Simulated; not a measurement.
**SnTe: 7 runs along one coordinate**

System: SnTe (Fm-3m, 2 atoms in the cell).
Method: DFT, LDA, PAW with the program's default frozen-core files, scalar-relativistic; elastic constants from stresses of strained cells, no spin polarisation.

The 7 runs differ only in the geometry, by an even scaling of the cell at fixed fractional positions. The structure derives from an entry of the Crystallography Open Database.

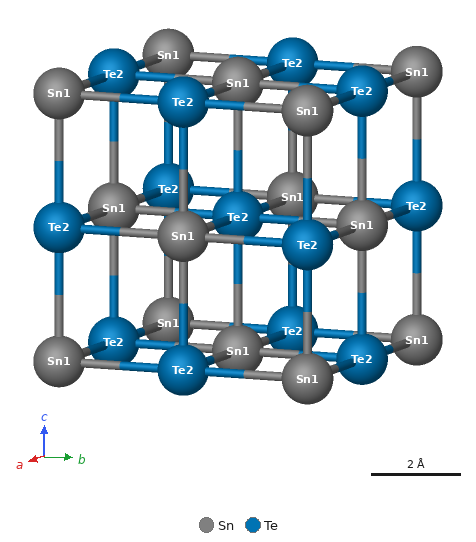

Figure 1. The structure of run 4 (ball-and-stick view of the cell 4 times as large as that of the calculation, set on its symmetry axes, seen slightly off an axis; atoms are numbered from 1 in the order of the input). An atom can appear more than once, as a periodic image.

### Input of run 4
```yaml
crystal:
  lattice:
    - [0.0, 3.048336349, 3.048336349]
    - [3.048336349, 0.0, 3.048336349]
    - [3.048336349, 3.048336349, 0.0]
  atoms:
    - { symbol: Sn, position: [0.0, 0.0, 0.0] }
    - { symbol: Te, position: [0.5, 0.5, 0.5] }
kpoints:
  mp_grid: { grid: [14, 14, 14] }
scf:
  occupations: { method: fixed }
hamiltonian:
  xc: lda
  pseudopotentials: { kind: paw }
elastic:
  mode: relaxed_ion
  stencil: two_point
  amplitude: 0.005
```

Command:
```bash
dft run input.yaml --threads 1 --pin off --max-ram 3072MiB --backend cpu --events-out ev --progress --plain --runs-dir out
```

Run 5 differs from it as follows:
```diff
-    - [0.0, 3.048336349, 3.048336349]
-    - [3.048336349, 0.0, 3.048336349]
-    - [3.048336349, 3.048336349, 0.0]
+    - [0.0, 3.08023684507, 3.08023684507]
+    - [3.08023684507, 0.0, 3.08023684507]
+    - [3.08023684507, 3.08023684507, 0.0]
```

### Results, with one run withheld

```tsv
run	volume per atom (Å³)	free energy per atom, from the lowest run given (meV)	pressure (GPa)
1	24.997	208.28	14.98
2	26.260	110.68	9.98
3	27.204	61.06	6.96
4	28.326	23.12	3.98
5	29.225	?	?
6	29.749	1.68	0.98
7	30.318	0.00	−0.02
```

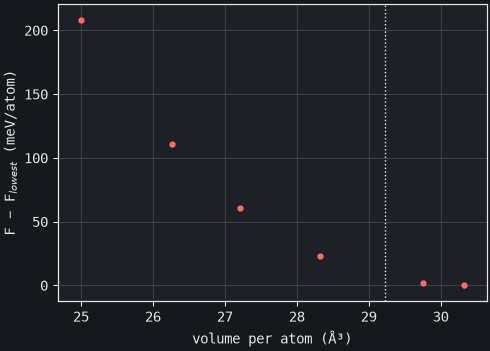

Figure 2. Free energy per atom of the runs given; the dotted line marks run 5.

Estimate the energy of run 5 from the others.

A cubic polynomial in V^(−2/3) (the Birch–Murnaghan form), fitted to the 6 runs given, misses them by at most 0.01 meV per atom. With x = V^(−2/3) − 0.10922 Å⁻², it reads F = 41.559 + 13183 x + 1.0586e+06 x² + 2.0689e+06 x³ (meV per atom). At run 5 it gives 6.52 meV per atom, and the run itself gives 6.53. The slope of the fit gives a pressure −dF/dV of 2.00 GPa there, and the run prints 2.00 GPa. The fit has its minimum at 30.306 Å³ per atom, where V d²F/dV² gives 50.7 GPa: the bulk modulus at this level, since symmetry fixes the shape and the positions.

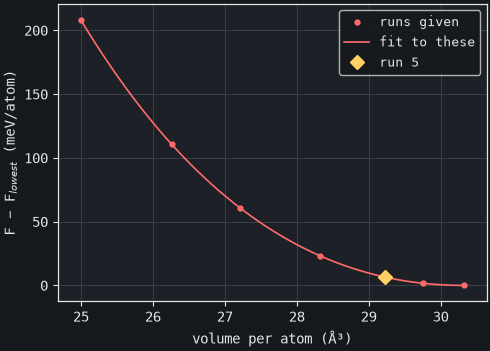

Figure 3. The fit and the withheld run.

### Output, shortened to warnings, some set-up lines, iterations and results (run 5)
```
Basis set: ecut = 420 eV, 1139 PW (Γ)
Symmetry: 48 space group operations
k-points: 104 of 2744
Initial density: superposition of atomic densities (neutral atoms: chi_scale 0, normalization atom), corrected by the library's trained network
[...]
SCF iter   1: F=—  HF=-12707.269528 eV  |F-HF|=—  |Δ(HF+E_count)|=         —  Δρ=5.66e-3  dr2=7.85e-3  ethr=1.77e-3  ⟨swp⟩=4.9  Hψ=8408  notcnv=0  defer=182
SCF iter   2: F=—  HF=-12707.264369 eV  |F-HF|=—  |Δ(HF+E_count)|=   5.16e-3  Δρ=2.25e-3  dr2=1.23e-3  ethr=2.62e-5  ⟨swp⟩=2.0  Hψ=4064  notcnv=0  defer=200
SCF iter   3: F=—  HF=-12707.264001 eV  |F-HF|=—  |Δ(HF+E_count)|=   3.68e-4  Δρ=5.04e-4  dr2=2.80e-4  ethr=4.11e-6  ⟨swp⟩=2.1  Hψ=3759  notcnv=0  defer=202
SCF iter   4: F=—  HF=-12707.263892 eV  |F-HF|=—  |Δ(HF+E_count)|=   1.10e-4  Δρ=1.08e-4  dr2=6.22e-6  ethr=9.33e-7  ⟨swp⟩=2.8  Hψ=3651  notcnv=0  defer=201
SCF iter   5: F=—  HF=-12707.263891 eV  |F-HF|=—  |Δ(HF+E_count)|=   3.58e-8  Δρ=3.75e-5  dr2=4.50e-7  ethr=2.07e-8  ⟨swp⟩=2.0  Hψ=3469  notcnv=0  defer=23
[... 31 lines ...]
SCF iter   2: F=—  HF=-12707.263802 eV  |F-HF|=—  |Δ(HF+E_count)|=   1.70e-6  Δρ=3.10e-5  dr2=1.17e-8  ethr=1.57e-10  ⟨swp⟩=1.0  Hψ=8132  notcnv=0  defer=431
SCF iter   3: F=—  HF=-12707.263802 eV  |F-HF|=—  |Δ(HF+E_count)|=   5.67e-7  Δρ=4.94e-7  dr2=2.78e-10  ethr=3.90e-11  ⟨swp⟩=1.0  Hψ=8132  notcnv=0  defer=431
SCF iter   4: F=—  HF=-12707.263802 eV  |F-HF|=—  |Δ(HF+E_count)|=  7.09e-11  Δρ=5.08e-8  dr2=1.52e-12  ethr=9.27e-13 (applied; sched 1.00e-12)  ⟨swp⟩=2.7  Hψ=13361  notcnv=0 …
SCF iter   5: F=-12707.263802 eV  HF=-12707.263802 eV  |F-HF|=0.00e0  |Δ(HF+E_count)|=    0.00e0  Δρ=8.44e-9  dr2=1.45e-14  ethr=1.00e-12  ⟨swp⟩=5.7  Hψ=30541  notcnv=0
SCF 5 converged in 5 iterations: F = -12707.263802 eV  dr2 = 1.45e-14
SCF converged after 10 iterations
Free energy (F): -12707.263889 eV
Harris-Foulkes:  -12707.263889 eV  (|F-HF|=1.82e-12)
Internal energy: -12707.263889 eV  (E = F + TS)
E sigma→0 (E₀):  -12707.263889 eV
Fermi energy:    10.319113 eV
--- Per-component energies (eV) ---
  E_band       = -334.069636
  E_kinetic    = 370.408380
  E_local      = -2059.968514  (includes V_loc(G=0)·N_el)
  E_nonlocal   = -332.976836
  E_hartree    = 1313.525196
  E_xc         = -504.747348
  E_vxc        = -205.593786  (∫ρ·V_xc dr)
  E_paw        = -8502.051943  (= ΣΔE_a)
  E_vpaw       = -732.989063  (= ΣTr[D̂ρ^β])
  E_aug_tail   = -0.000199  (compensation charges beyond the density's cutoff)
  E_ewald      = -2992.556184
  E_core_change = 1.103559  (= ΣΔE_core)
  E_smearing   = -0.000000  (= −TS)
  E_closure    = 0.000000  (closes the sum)
  Σ components = -12707.263889   (vs F -12707.263889, Δ=0.00e0)
--- Forces (eV/Å), atoms counted from 1 ---
  atom   1  Sn    -0.00000000     0.00000000     0.00000000
  atom   2  Te     0.00000000    -0.00000000     0.00000000
  max |Σ_I F_I| component: 4.51e-29 eV/Å
--- Stress (GPa, compression-positive) ---
        1.995459       0.000000       0.000000
       -0.000000       1.995459       0.000000
        0.000000      -0.000000       1.995459
  P = ⅓ Tr σ = 1.9955 GPa (19.955 kbar)
--- Elastic constants: 2 strain directions × 2 members + reference (group order 48) ---
  dense FFT box of the reference and of every strained cell: 30×30×30
  strains applied: 11, 23; error gains: componentwise 1.00 (the most a stress slope's error grows in a printed constant), spectral 1.73 (1 for all six strains in a standard setting)
  C = ∂σ_k/∂η_j (tension-positive GPa; Voigt order 11 22 33 23 13 12):
       170.299      3.862      3.862      0.000     -0.000     -0.000
         3.862    170.299      3.862     -0.000     -0.000      0.000
         3.862      3.862    170.299      0.000      0.000     -0.000
         0.000     -0.000     -0.000     18.403     -0.000      0.000
        -0.000      0.000     -0.000     -0.000     18.403      0.000
         0.000     -0.000     -0.000     -0.000     -0.000     18.403
  reference stress σ⁰ (GPa):     -1.995     -1.995     -1.995      0.000     -0.000     -0.000
  C* (energy form; C + prestress term) asymmetry max|C*_kj − C*_jk| = 1.998e-15 GPa — a small one proves nothing (zero by symmetry where the batch's group is 432, −43m or m−3m); a large one is finite-difference/SCF noise where every solve meets its electron count
  moduli (Voigt/Reuss/Hill, GPa): K = 59.34/59.34/59.34   G = 44.33/26.73/35.53   E = 88.86   ν = 0.250
  mechanically stable: yes (min eigenvalue of sym C = 18.40 GPa)
[...]
```

Run times: 7 timed runs behind this (LDA elastic-constant; inputs of 2 atoms) took 68 to 92 s of wall time each (median 73 s), on one thread of Arm Neoverse V1. The hosts were shared, so the times are rough. The program was a development build.
